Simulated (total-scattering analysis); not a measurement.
# Thermal motion in the fcc solid solution Au₀.₆₆Pt₀.₃₄

500 atoms of the fcc solid solution Au₀.₆₆Pt₀.₃₄ were heated step by step at zero pressure. The method: classical molecular dynamics, EAM universal-3 functions (Foiles, Baskes and Daw, Phys. Rev. B 33, 7983 (1986)). On the left stands the X-ray G(r) at four temperatures, each an average over 5.2 ps, on the right the mean square displacement along one direction.

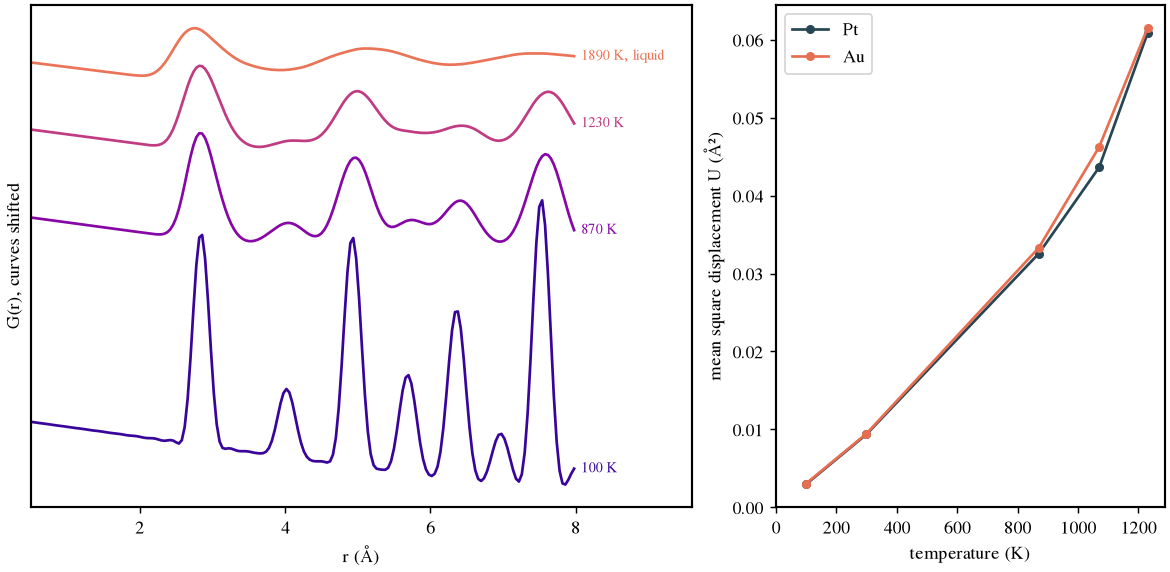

The peaks of G(r) are the distances between atoms; small ripples between them can come from the limited range of Q. Heating makes them wider and lower, since every atom swings further: U of Au grows from 0.0095 Å² at 300 K to 0.061 Å² at 1230 K. Over that range T rises 4.1-fold and U 6.5-fold, more than in proportion, since the vibrations aren't quite harmonic. The motion is classical, so U goes to zero with the temperature; real atoms keep their zero-point motion. The crystal still holds at 1230 K, and the run at 1890 K is liquid. A periodic crystal has no surface where melting could begin and overheats, so these runs only say that the potential's melting point lies below 1890 K.

Values given without a source come from calculations.

Measured cost: 15 s on 1 thread of Arm Neoverse V2, shared host (LAMMPS, dynamics of 29500 steps in all, Pt42Au83, 500 atoms).
